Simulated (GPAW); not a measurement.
# BN (Fmm2): G0W0 on several meshes in GPAW

How does the mesh move the gap of BN (Fmm2)?

Main program and level: GPAW 26.7.0; LDA and many-body steps on it, plane waves.

**1. The starting structure**

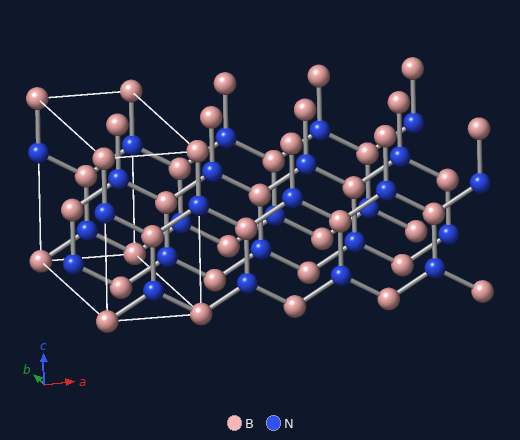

The cell as given, slightly off an axis (boron pink, nitrogen blue). 4×1×1 cells are drawn. This picture shows the conventional cell, with its axes. Some periodic images of atoms are drawn too.

Structure file:

```xyz
2
Lattice="0.0000 3.4953 2.1661 1.2516 0.0000 2.1661 1.2516 3.4953 0.0000" Properties=species:S:1:pos:R:3 pbc="T T T"
B     1.2516    3.4953    0.0002
N     1.2516    3.4953    2.8881
```

The cell and positions are those that the Materials Project relaxed with its own functionals (PBE, PBE+U or r2SCAN), kept fixed. This is not the form that BN usually takes at ambient conditions.

**2. Empty states on the mesh, 6×6×6 mesh, 97 bands**

This step: GPAW 26.7.0; DFT, LDA, plane waves, PAW.

The sums over transitions need many empty states on a uniform mesh; this step solves for them.

run.py

```python
import json
import numpy as np
from gpaw.mpi import world
from gpaw import GPAW

calc = GPAW('gs.gpw').fixed_density(kpts={'size': (6, 6, 6), 'gamma': True},
    parallel={'domain': 1, 'band': 1},
    txt='nscf.txt')
calc.diagonalize_full_hamiltonian(nbands=97)
calc.write('full.gpw', mode='all')
res = {}
kpts = calc.get_ibz_k_points()
res['kpts'] = kpts
res['eigenvalues'] = [calc.get_eigenvalues(kpt=k) for k in range(len(kpts))]
res['n_electrons'] = calc.get_number_of_electrons()

if world.rank == 0:
    with open('result.json', 'w') as f:
        json.dump(res, f, default=lambda x: x.tolist())
```

Run with:

```bash
$ mpirun -n 4 gpaw python run.py
```

Numbers of over 12 decimals in the logs are rounded to 6 here.

What it wrote:

```text
Diagonalizing LCAO Hamiltonian
Converting LCAO to pw mode
convergence criteria:
- Maximum integral of absolute [eigenst]ate change: 4e-08 eV^2 / valence electron
maximum number of iterations: 100

SCF iterations
|iter     |     time |      energy | eigst |  dens |
|iter:   1|  |             | +1.67 |       |
|iter:   2|  |             | +0.68 |       |
|iter:   3|  |             | -1.06 |       |
|iter:   4|  |             | -2.68 |       |
|iter:   5|  |             | -4.26 |       |
|iter:   6|  |             | -5.67 |       |
|iter:   7|  |             | -7.03 |       |
|iter:   8|  |             | -7.95c|       |
SCF steps: 8
  __  _  _
 | _ |_)|_||  |
 |__||  | ||/\| - 26.7.0

Input parameters:
  mode=PW(ecut=600.0),
  convergence={'density': 1e-06, 'bands': -3},
  gpts=array([24, 24, 24]),
  kpts=MonkhorstPack(size=(6, 6, 6), gamma=True),
  maxiter=100,
  nbands=11,
  occupations=Occupations(name='fermi-dirac', width=0.001, fixmagmom=False),
  parallel={'domain': 1, 'band': 1},
  xc=XC(name='LDA')
Matrix size: 634x634
# Writing to full.gpw (mode='all')
  [... matrices ...]

timing:  # [seconds]
  Total: 14.988  # ━━━━━━━━━━━━━━━━━━━━━━━━━━━━━━━━━━━━━━━━━━━━━━━━━━━━━━━━━━
```

Run time: 95 s. Hardware: 4 MPI ranks of Arm Neoverse N1, shared host; peak memory 0.83 GiB; 2.3 min of CPU time.

This step gave:

- gap: 3.651 eV
- k of the valence top: 0.5, 0.3333, -0.1667
- k of the conduction bottom: 0, 0.5, 0.5
- least direct gap: 4.409 eV
- k points computed: 46
- lowest point of the top converged band, above the valence top: 146.1959 eV

On this mesh the gap is 3.651 eV.

**3. 6×6×6**

Now the one-shot GW correction: screening in the RPA, then the self-energy of the levels asked for.

This step: G0W0 on LDA, plane waves, PAW.

run.py

```python
import json
import numpy as np
from gpaw.mpi import world
from gpaw.response.g0w0 import G0W0

gw = G0W0('full.gpw',
    filename='gw',
    kpts=[0, 2, 3, 38],
    bands=(2, 6),
    ecut=96,
    nbands=40,
    integrate_gamma='WS',
    ppa=True)
gw.calculate()
res = {mode: {k: v for k, v in r.items() if k != 'sigma_eskwn'}
       for mode, r in gw.all_results.items()}

if world.rank == 0:
    with open('result.json', 'w') as f:
        json.dump(res, f, default=lambda x: x.tolist())
```

Run with:

```bash
$ mpirun -n 4 gpaw python run.py
```

What it wrote:

```text
Using integrator: PointIntegrator
FrequencyGridDescriptor(from 0.000+0.000j to 0.000+27.211j eV, 2 points)
Nonperiodic BCs:  [False False False]
Using integrator: PointIntegrator
FrequencyGridDescriptor(from 0.000+0.000j to 0.000+27.211j eV, 2 points)
Nonperiodic BCs:  [False False False]
  ___  _ _ _
 |   || | | |
 | | || | | |
 |__ ||_____|
 |___|

BZ k-points: Symmetries present (total): 4

  [... matrices ...]
216 k-points: 6 x 6 x 6 Monkhorst-Pack grid + [1/12,1/12,1/12]
46 k-points in the irreducible part of the Brillouin zone
       k-points in crystal coordinates                weights
   0:     0.00000000    0.00000000    0.00000000          1/216
   1:     0.00000000    0.16666667    0.16666667          2/216
   2:     0.00000000    0.33333333    0.33333333          2/216
   3:     0.00000000    0.50000000    0.50000000          1/216
   4:     0.16666667   -0.33333333    0.50000000          2/216
   5:     0.16666667    0.00000000    0.16666667          2/216
   6:     0.16666667    0.16666667    0.00000000          2/216
   7:     0.16666667    0.16666667    0.16666667          8/216
   8:     0.16666667    0.16666667    0.33333333          4/216
   9:     0.16666667    0.33333333    0.16666667          4/216
          ...
  45:     0.50000000    0.50000000    0.50000000          4/216

Distributing spins, k-points and bands (1 x 4 x 4) over 4 processes
Number of blocks: 1

Quasi particle states:
k-points (IBZ indices): [0, 2, 3, 38]
Band range: (2, 6)
  [... matrices ...]
Computational parameters:
Plane wave cut-off: 96 eV
Number of bands: 40
Coulomb cutoff: None
Broadening: 0.1 eV

fxc modes: GW
Kernel: RPA
Using Godby-Needs plasmon-pole approximation:
  Fitting energy: i*E0, E0 = 1.000 Hartree
Summing all q:

Calculating screened Coulomb potential
No Coulomb truncation
FrequencyGridDescriptor(from 0.000+0.000j to 0.000+27.211j eV, 2 points)
Removing empty qpoint cache files...

Calculating chi0 body with:
    Ground state adapter containing:
    Number of spins: 1
    Number of kpoints: 216
    Number of irreducible kpoints: 46
    Number of completely occupied states: 4
    Number of partially occupied states: 4
    Occupied states memory: 0.84375 M / cpu

    Linear response parametrization:
    q_c: [1.3877787807814457e-17, 1.3877787807814457e-17, 1.3877787807814457e-17]
    Number of frequency points: 2
    Planewave cutoff: 96.0
    Number of bands: 40
    Number of planewaves: 31
    Broadening (eta): 1e-06
    comm.size: 4
    kncomm.size: 4
    blockcomm.size: 1

    Memory estimate of potentially large arrays:
        chi0_wGG: 0.029327 M / cpu
Integrating chi0 body.

Symmetries of q_c:
    Direct symmetries (Uq -> q): 4
    Indirect symmetries (TUq -> q): 4
In total 8 allowed symmetries.

  [... matrices ...]
46 groups of equivalent kpoints. 78.703704% reduction.

Integral kind: response function
Integrating chi0 head and wings.

Symmetries of q_c:
    Direct symmetries (Uq -> q): 4
    Indirect symmetries (TUq -> q): 4
In total 8 allowed symmetries.

  [... matrices ...]
46 groups of equivalent kpoints. 78.703704% reduction.

Integral kind: response function wings

Calculating chi0 body with:
    Ground state adapter containing:
    Number of spins: 1
    Number of kpoints: 216
    Number of irreducible kpoints: 46
    Number of completely occupied states: 4
    Number of partially occupied states: 4
[... the further q-points ...]

Results:
f:      Occupation numbers
eps:     KS-eigenvalues [eV]
vxc:     KS vxc [eV]
exx:     Exact exchange [eV]
sigma:   Self-energies [eV]
dsigma:  Self-energy derivatives
Z:       Renormalization factors
qp:      QP-energies [eV]

k-point 0 (0): (0.000, 0.000, 0.000)                GW
band       f     eps     vxc     exx   sigma  dsigma       Z      qp
                                                                   GW
   2   1.000   1.945 -19.372 -23.602   3.523  -0.232   0.812   1.370
   3   1.000   1.957 -19.386 -23.613   3.518  -0.232   0.812   1.382
   4   0.000   7.884  -9.040  -4.478  -3.700  -0.168   0.856   8.623
   5   0.000  14.774 -15.464  -8.168  -4.581  -0.201   0.833  17.034

k-point 1 (2): (0.000, 0.333, 0.333)                GW
band       f     eps     vxc     exx   sigma  dsigma       Z      qp
                                                                   GW
   2   1.000  -3.754 -17.516 -24.011   4.706  -0.276   0.784  -5.156
   3   1.000   3.124 -17.046 -20.186   2.544  -0.238   0.808   2.643
[...]
k-point 2 (3): (0.000, 0.500, 0.500)                GW
band       f     eps     vxc     exx   sigma  dsigma       Z      qp
                                                                   GW
[...]
k-point 3 (38): (0.500, 0.333, -0.167)                GW
band       f     eps     vxc     exx   sigma  dsigma       Z      qp
                                                                   GW
[...]
3   1.000   3.368 -17.399 -20.444   2.527  -0.239   0.807   2.950
   4   0.000   8.137 -12.276  -6.385  -4.231  -0.203   0.831   9.517
   5   0.000  15.853 -11.941  -5.349  -4.842  -0.219   0.820  17.289
```

It took 3 min on 4 MPI ranks; peak memory 1.2 GiB; 12 min of CPU time.

This step gave:

```yaml
g0w0_gap_on_the_mesh: 5.205 eV
least_direct_g0w0_gap_on_the_computed_points: 6.166 eV
z_at_the_valence_top: 0.8073
z_at_the_conduction_bottom: 0.8412
starting_gap_on_the_mesh: 3.651 eV
k_of_the_valence_top: 0.5, 0.3333, -0.1667
k_of_the_conduction_bottom: 0, 0.5, 0.5
```

The gap on the mesh goes from 3.65 eV to 5.21 eV, a correction of +1.55 eV.

**4. Empty states on the mesh, 4×4×4 mesh, 50 bands**

This step: DFT, LDA, plane waves, PAW.

run.py

```python
import json
import numpy as np
from gpaw.mpi import world
from gpaw import GPAW

calc = GPAW('gs.gpw').fixed_density(kpts={'size': (4, 4, 4), 'gamma': True},
    parallel={'domain': 1, 'band': 1},
    txt='nscf.txt')
calc.diagonalize_full_hamiltonian(nbands=50)
calc.write('full.gpw', mode='all')
res = {}
kpts = calc.get_ibz_k_points()
res['kpts'] = kpts
res['eigenvalues'] = [calc.get_eigenvalues(kpt=k) for k in range(len(kpts))]
res['n_electrons'] = calc.get_number_of_electrons()

if world.rank == 0:
    with open('result.json', 'w') as f:
        json.dump(res, f, default=lambda x: x.tolist())
```

Run with:

```bash
$ mpirun -n 4 gpaw python run.py
```

What it wrote:

```text
Diagonalizing LCAO Hamiltonian
Converting LCAO to pw mode
convergence criteria:
- Maximum integral of absolute [eigenst]ate change: 4e-08 eV^2 / valence electron
maximum number of iterations: 100

SCF iterations
|iter     |     time |      energy | eigst |  dens |
|iter:   1|  |             | +1.69 |       |
|iter:   2|  |             | +0.68 |       |
|iter:   3|  |             | -1.01 |       |
|iter:   4|  |             | -2.62 |       |
|iter:   5|  |             | -4.22 |       |
|iter:   6|  |             | -5.68 |       |
|iter:   7|  |             | -7.14 |       |
|iter:   8|  |             | -7.96c|       |
SCF steps: 8
  __  _  _
 | _ |_)|_||  |
 |__||  | ||/\| - 26.7.0

Input parameters:
  mode=PW(ecut=600.0),
  convergence={'density': 1e-06, 'bands': -3},
  gpts=array([24, 24, 24]),
  kpts=MonkhorstPack(size=(4, 4, 4), gamma=True),
  maxiter=100,
  nbands=11,
  occupations=Occupations(name='fermi-dirac', width=0.001, fixmagmom=False),
  parallel={'domain': 1, 'band': 1},
  xc=XC(name='LDA')
Matrix size: 641x641
# Writing to full.gpw (mode='all')
  [... matrices ...]

timing:  # [seconds]
  Total: 4.349  # ━━━━━━━━━━━━━━━━━━━━━━━━━━━━━━━━━━━━━━━━━━━━━━━━━━━━━━━━━━━
```

Elapsed: 10 s, on 4 MPI ranks; peak memory 0.82 GiB.

This step gave:

```
gap                                                           : 4.166 eV
k of the valence top                                          : 0.5, 0.5, 0
k of the conduction bottom                                    : 0, 0.5, 0.5
least direct gap                                              : 5.140 eV
k points computed                                             : 18
lowest point of the top converged band, above the valence top : 92.7722 eV
```

On this mesh the gap is 4.166 eV.

**5. 4×4×4**

This step: G0W0 on LDA, plane waves, PAW.

run.py

```python
import json
import numpy as np
from gpaw.mpi import world
from gpaw.response.g0w0 import G0W0

gw = G0W0('full.gpw',
    filename='gw',
    kpts=[0, 2, 15],
    bands=(2, 6),
    ecut=96,
    nbands=40,
    integrate_gamma='WS',
    ppa=True)
gw.calculate()
res = {mode: {k: v for k, v in r.items() if k != 'sigma_eskwn'}
       for mode, r in gw.all_results.items()}

if world.rank == 0:
    with open('result.json', 'w') as f:
        json.dump(res, f, default=lambda x: x.tolist())
```

Run with:

```bash
$ mpirun -n 4 gpaw python run.py
```

What it wrote:

```text
Using integrator: PointIntegrator
FrequencyGridDescriptor(from 0.000+0.000j to 0.000+27.211j eV, 2 points)
Nonperiodic BCs:  [False False False]
Using integrator: PointIntegrator
FrequencyGridDescriptor(from 0.000+0.000j to 0.000+27.211j eV, 2 points)
Nonperiodic BCs:  [False False False]
  ___  _ _ _
 |   || | | |
 | | || | | |
 |__ ||_____|
 |___|

BZ k-points: Symmetries present (total): 4

  [... matrices ...]
64 k-points: 4 x 4 x 4 Monkhorst-Pack grid + [1/8,1/8,1/8]
18 k-points in the irreducible part of the Brillouin zone
       k-points in crystal coordinates                weights
   0:     0.00000000    0.00000000    0.00000000          1/64
   1:     0.00000000    0.25000000    0.25000000          2/64
   2:     0.00000000    0.50000000    0.50000000          1/64
[...]
9:     0.25000000    0.50000000    0.25000000          4/64
          ...
  17:     0.50000000    0.50000000    0.50000000          4/64

Distributing spins, k-points and bands (1 x 3 x 4) over 4 processes
Number of blocks: 1

Quasi particle states:
k-points (IBZ indices): [0, 2, 15]
Band range: (2, 6)
  [... matrices ...]
Computational parameters:
Plane wave cut-off: 96 eV
Number of bands: 40
Coulomb cutoff: None
Broadening: 0.1 eV

fxc modes: GW
Kernel: RPA
Using Godby-Needs plasmon-pole approximation:
  Fitting energy: i*E0, E0 = 1.000 Hartree
Summing all q:

Calculating screened Coulomb potential
No Coulomb truncation
FrequencyGridDescriptor(from 0.000+0.000j to 0.000+27.211j eV, 2 points)
Removing empty qpoint cache files...

Calculating chi0 body with:
    Ground state adapter containing:
    Number of spins: 1
    Number of kpoints: 64
    Number of irreducible kpoints: 18
    Number of completely occupied states: 4
    Number of partially occupied states: 4
[...]
chi0_wGG: 0.029327 M / cpu
Integrating chi0 body.

Symmetries of q_c:
    Direct symmetries (Uq -> q): 4
    Indirect symmetries (TUq -> q): 4
In total 8 allowed symmetries.

  [... matrices ...]
18 groups of equivalent kpoints. 71.875% reduction.

Integral kind: response function
Integrating chi0 head and wings.

Symmetries of q_c:
    Direct symmetries (Uq -> q): 4
    Indirect symmetries (TUq -> q): 4
In total 8 allowed symmetries.

  [... matrices ...]
18 groups of equivalent kpoints. 71.875% reduction.

Integral kind: response function wings

Calculating chi0 body with:
    Ground state adapter containing:
    Number of spins: 1
    Number of kpoints: 64
    Number of irreducible kpoints: 18
    Number of completely occupied states: 4
    Number of partially occupied states: 4
    Occupied states memory: 0.84375 M / cpu

    Linear response parametrization:
[... the further q-points ...]

Results:
f:      Occupation numbers
eps:     KS-eigenvalues [eV]
vxc:     KS vxc [eV]
exx:     Exact exchange [eV]
sigma:   Self-energies [eV]
dsigma:  Self-energy derivatives
Z:       Renormalization factors
qp:      QP-energies [eV]

k-point 0 (0): (0.000, 0.000, 0.000)                GW
band       f     eps     vxc     exx   sigma  dsigma       Z      qp
                                                                   GW
   2   1.000   1.945 -19.372 -23.671   3.535  -0.233   0.811   1.324
   3   1.000   1.957 -19.386 -23.682   3.532  -0.232   0.811   1.338
   4   0.000   7.884  -9.040  -4.461  -3.716  -0.167   0.857   8.624
[...]
k-point 1 (2): (0.000, 0.500, 0.500)                GW
band       f     eps     vxc     exx   sigma  dsigma       Z      qp
                                                                   GW
[...]
k-point 2 (15): (0.500, 0.500, 0.000)                GW
band       f     eps     vxc     exx   sigma  dsigma       Z      qp
                                                                   GW
[...]
4   0.000   9.023 -12.951  -6.731  -4.364  -0.210   0.827  10.557
   5   0.000  12.698 -13.365  -7.195  -4.465  -0.186   0.843  14.136
```

Run time: 30 s. Hardware: 4 MPI ranks; peak memory 0.91 GiB; 2 min of CPU time.

Numbers from this step:

```yaml
g0w0_gap_on_the_points_computed: 5.847 eV
least_direct_g0w0_gap_on_the_computed_points: 7.033 eV
z_at_the_valence_top: 0.8051
z_at_the_conduction_bottom: 0.8411
starting_gap_on_the_mesh: 4.166 eV
k_of_the_valence_top: 0.5, 0.5, 0
k_of_the_conduction_bottom: 0, 0.5, 0.5
```

Against G0W0 in GPAW (6×6×6 mesh, 40 bands, screening to 96 eV, Godby-Needs plasmon pole), the gap moves by +0.641 eV.

**6. The runs together**

Times are wall times on 4 MPI ranks of Arm Neoverse N1, shared host, good to a factor of about two.

| run | mesh | bands | screening cutoff (eV) | DFT gap (eV) | gap on the mesh (eV) | direct (eV) | time |
| --- | --- | --- | --- | --- | --- | --- | --- |
| 6×6×6 | 6×6×6 | 40 | 96 | 3.651 | 5.205 | 6.166 | 3 min |
| 4×4×4 | 4×4×4 | 40 | 96 | 4.166 | 5.847 | 7.033 | 30 s |

**7. What came out**

| Property | Result |
| --- | --- |
| 6×6×6 | 5.205 eV |
| 4×4×4 | 5.847 eV |
| known limits | not at the basis limit; coarse k mesh |

What this shows: 4×4×4: +0.641 eV against 6×6×6, +0.514 eV of it in the start. Bands and cutoff are finite, so the gap is not at the basis limit. The miss can reach some tenths of an eV and take either sign; the mesh is an error of its own. These stock PAW sets were not made for GW. A denser mesh or path gives a starting gap of 3.58 eV: the GW mesh misses a band edge, so its gaps are not the fundamental one. The 6×6×6 mesh is coarse for this cell, which bears on the long-range parts of exchange and screening.

[Paths, hosts, dates, memory and timing lines, banners, echoed tables and standing remarks are left out of the program output.]

[Logs are printed without paths, hosts, clocks, repeated set-up lines and the standing remarks that a program may print on its own settings, such as how far it seeks lower states.]

[Runs of the session that timed out or met a known fault of the program may be left out.]

[Hosts, paths, dates, database ids (printed as entryN), source tags and the programs' standing remarks are cut or masked in the printed files.]
